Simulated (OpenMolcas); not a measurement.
Multiconfigurational calculation, with input and output: Ti³⁺

Ti³⁺, among 8 point charges of −1.5 e at 2.04 Å, cube (Oh), whose field is part of the energies. Computed at this level: state-averaged CASSCF, active space 1 electron in the shell 3d, basis ANO-RCC-VDZP, DKH2 scalar Hamiltonian, spin-orbit coupling by RASSI with atomic mean-field integrals (OpenMolcas).

Results in brief:

- outcome: converged
- energy of the lowest spin-free term: −860.43394 hartree
- energy of the lowest spin-orbit level: −860.43398 hartree
- largest spread among components of a term: 0.0 cm⁻¹
- hardware: 1 CPU thread, shared host
- wall time: 2.4 s

Remarks:

To bear in mind: orbital doublet at a regular site, Jahn-Teller distortion not allowed for; point charges lack covalency, field too small at true ligand charges.

Input file:
```
&GATEWAY
Coord
1

Ti 0.0 0.0 0.0
Basis=ANO-RCC-VDZP
Group=XYZ
NoMove
AngMom=0.0 0.0 0.0
AMFI
XField
4 Angstrom 0
1.177795 1.177795 1.177795 -1.500000
1.177795 1.177795 -1.177795 -1.500000
1.177795 -1.177795 1.177795 -1.500000
1.177795 -1.177795 -1.177795 -1.500000
&SEWARD
&RASSCF
FileOrb=start.orb
Symmetry=1
Spin=2
nActEl=1 0 0
Inactive=3 6
Ras2=5 0
CIRoot=5 5 1
SDav=5
CIMx=300
Iter=120 100
PrWF=0.3
OrbListing=Nothing
MaxOrb=0
>>> COPY $Project.JobIph JOB001
&RASSI
NrOfJobIphs=1 5
1 2 3 4 5
IphNames
JOB001
EJob
SpinOrbit
DIPRint=1.0
SOCoupling=1000.0
Subsets=2
Property=9
'ANGMOM' 1 'ANGMOM' 2 'ANGMOM' 3 'MLTPL  1' 1 'MLTPL  1' 2 'MLTPL  1' 3
'AMFI' 1 'AMFI' 2 'AMFI' 3
SOProperty=3
'ANGMOM' 1 'ANGMOM' 2 'ANGMOM' 3
```

The file start.orb holds starting orbitals from an earlier step. A driver script formed the levels outside the program, from RASSI's spin-orbit matrix and the active-space energies, averaged over the components of each term or state.

Command:
```bash
OMP_NUM_THREADS=1 MOLCAS_MEM=1689 MOLCAS_PROJECT=a pymolcas a.inp > a.log  # once for each step of the input, in one work folder
```

Output (extracts):
```
--- SEWARD ---
Basis set label: TI.ANO-RCC...5S4P2D1F.

      Electronic valence basis set:
      ------------------
      Associated Effective Charge  22.000000 au
      Associated Actual Charge     22.000000 au
      Nuclear Model: Point charge

      Shell  nPrim  nBasis  Cartesian Spherical Contaminant
         s      21       5        X
         p      15       4        X
         d      10       2                 X
         f       6       1                 X
                  Relativistic Douglas-Kroll-Hess integrals:
                    - DKH order of Hamiltonian: 2
                    - DKH order of Properties : 0
                  Atomic mean-field integrals
--- RASSCF ---
Wave function specifications:
      -----------------------------

      Number of closed shell electrons          18
      Number of electrons in active shells       1
      Max number of holes in RAS1 space          0
      Max nr of electrons in RAS3 space          0
      Number of inactive orbitals                9
      Number of active orbitals                  5
      Number of secondary orbitals              20
      Spin quantum number                      0.5
      State symmetry                             1
Orbital specifications:
      -----------------------

      Symmetry species                           1   2
                                                ag  au
      Frozen orbitals                            0   0
      Inactive orbitals                          3   6
      Active orbitals                            5   0
      RAS1 orbitals                              0   0
      RAS2 orbitals                              5   0
      RAS3 orbitals                              0   0
      Secondary orbitals                         7  13
      Deleted orbitals                           0   0
      Number of basis functions                 15  19
      Number of CSFs                             5
      Number of root(s) required                 5
      Iter CI   SX   CI       RASSCF       Energy    max ROT     max BLB   max BLB  Level Ln srch  Step   QN
          iter iter root      energy       change     param      element    value   shift minimum  type update
 Nr of preliminary CI iterations:   1
        1   1    5    0  -860.34598215    0.00E+00  -1.82E-01*   4  10 2 -2.34E-01*  0.44   0.00    SX    NO
        2   1    5    0  -860.41824078   -7.23E-02* -3.11E-02    5  11 2  4.35E-02*  0.54   0.00    SX    NO
        3   1    5    0  -860.42038802   -2.15E-03* -1.15E-02    5  11 2  8.90E-03*  0.55   0.00    SX    NO
        4   1    4    0  -860.42060500   -2.17E-04* -3.62E-03    5  11 2  3.16E-03*  0.55   0.00    SX    NO
        5   1    4    0  -860.42062930   -2.43E-05* -1.83E-03    6  12 2  1.01E-03*  0.55   1.51    LS   YES
        6   1    4    0  -860.42063244   -3.14E-06*  2.69E-04    6   9 2 -1.93E-04*  0.55   1.01    QN   YES
        7   1    4    0  -860.42063252   -7.34E-08* -1.11E-04    6   9 2 -6.57E-05   0.55   1.45    QN   YES
        8   1    3    0  -860.42063252   -7.94E-09  -6.80E-07    3  10 1 -2.47E-06   0.55   1.00    QN   YES
      Convergence after  8 iterations
        9   1    3    0  -860.42063252   -4.77E-12  -6.80E-07    3  10 1 -5.75E-07   0.55   1.00    QN   YES
      Natural orbitals and occupation numbers for root  1
      sym 1:   0.000000  -0.000000  -0.000000   0.000000   1.000000
      Natural orbitals and occupation numbers for root  2
      sym 1:  -0.000000   0.000000   1.000000   0.000000  -0.000000
      Natural orbitals and occupation numbers for root  3
      sym 1:   0.000000   1.000000   0.000000   0.000000   0.000000
::    RASSCF root number  1 Total energy:   -860.43394389
::    RASSCF root number  2 Total energy:   -860.43394389
::    RASSCF root number  3 Total energy:   -860.41175828
::    RASSCF root number  4 Total energy:   -860.41175828
::    RASSCF root number  5 Total energy:   -860.41175828
--- RASSI ---
SPIN-FREE ENERGIES:
  (Shifted by EMIN (a.u.) =       -860.4339438912)

 SF State       Relative EMIN(au)   Rel lowest level(eV)    D:o, cm**(-1)      L_eff

     1             0.0000000000        0.0000000000              0.0000         2.0
     2             0.0000000000        0.0000000000              0.0000         2.0
     3             0.0221856136        0.6037013010           4869.1794         2.0
     4             0.0221856136        0.6037013010           4869.1794         2.0
     5             0.0221856136        0.6037013010           4869.1794         2.0
     Dipole printing threshold changed to   1.00000000E+00
Eigenvalues of complex Hamiltonian:
   -----------------------------------
  (Shifted by EMIN (a.u.) =       -860.4339438912)

 SO State       Relative EMIN(au)   Rel lowest level(eV)    D:o, cm**(-1)     J-value

     1            -0.0000315723        0.0000000000              0.0000         1.9
     2            -0.0000315723        0.0000000000              0.0000         2.0
     3            -0.0000315723        0.0000000000              0.0000         1.3
     4            -0.0000315723        0.0000000000              0.0000         1.2
     5             0.0218653553        0.5958457554           4805.8201         1.7
     6             0.0218653553        0.5958457554           4805.8201         1.7
     7             0.0218653553        0.5958457554           4805.8201         1.3
     8             0.0218653553        0.5958457554           4805.8201         1.3
     9             0.0228892747        0.6237080207           5030.5444         2.0
    10             0.0228892747        0.6237080207           5030.5444         2.0
Weights of the five most important spin-orbit-free states for each spin-orbit state.

 SO State  Total energy (au)           Spin-free states, spin, and weights
 -------------------------------------------------------------------------------------------------------
    1        -0.000032       2 0.5  0.7750    1 0.5  0.2235    5 0.5  0.0009    4 0.5  0.0005    3 0.5  0.0001
    2        -0.000032       2 0.5  0.9848    1 0.5  0.0138    4 0.5  0.0006    5 0.5  0.0006    3 0.5  0.0002
    3        -0.000032       1 0.5  0.8273    2 0.5  0.1712    3 0.5  0.0008    4 0.5  0.0007    5 0.5  0.0000
    4        -0.000032       1 0.5  0.9325    2 0.5  0.0661    3 0.5  0.0009    5 0.5  0.0004    4 0.5  0.0001
    5         0.021865       5 0.5  0.6657    3 0.5  0.1675    4 0.5  0.1654    2 0.5  0.0010    1 0.5  0.0004
    6         0.021865       5 0.5  0.6657    3 0.5  0.1675    4 0.5  0.1654    2 0.5  0.0010    1 0.5  0.0004
    7         0.021865       4 0.5  0.5003    3 0.5  0.4983    1 0.5  0.0010    2 0.5  0.0004    5 0.5  0.0000
    8         0.021865       4 0.5  0.5003    3 0.5  0.4982    1 0.5  0.0010    2 0.5  0.0004    5 0.5  0.0000
    9         0.022889       3 0.5  0.3333    5 0.5  0.3333    4 0.5  0.3333    1 0.5  0.0000    2 0.5  0.0000
   10         0.022889       5 0.5  0.3333    3 0.5  0.3333    4 0.5  0.3333    1 0.5  0.0000    2 0.5  0.0000
 -------------------------------------------------------------------------------------------------------
```

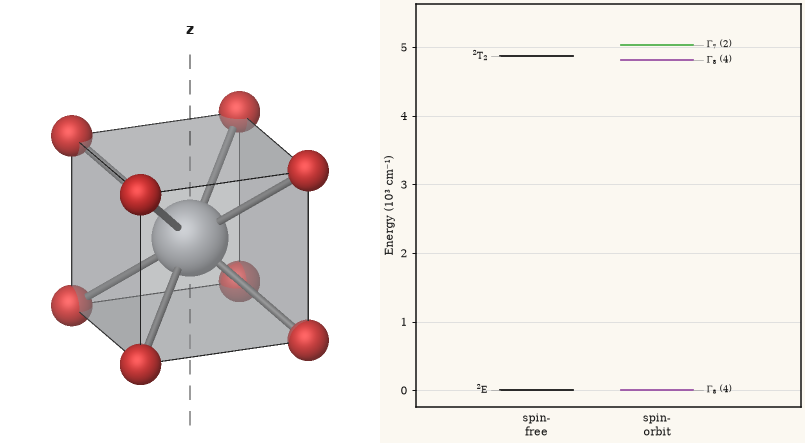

Fig. 1: Ti³⁺ (3d) among 8 point charges of −1.5 e at 2.04 Å, arranged as: cube (Oh), with its levels. Labels give the representation in O, Td, D4 or D3 as the site allows (double group for half-integer spin) where it could be assigned and, in brackets, the degeneracy; spin-free states, where drawn, share the zero of the spin-orbit levels. The ground level is Γ₈, 4-fold degenerate, 100 % from states of spin multiplicity 2. The next level lies at 4,810 cm⁻¹ (Γ₈). The lowest spin-free state is ²E, from the free-ion D term; of the same spin there follows at 4,870 cm⁻¹ (²T₂) above it. A ligand-field fit to the spin-free states gives |10Dq| = 4,870 cm⁻¹.
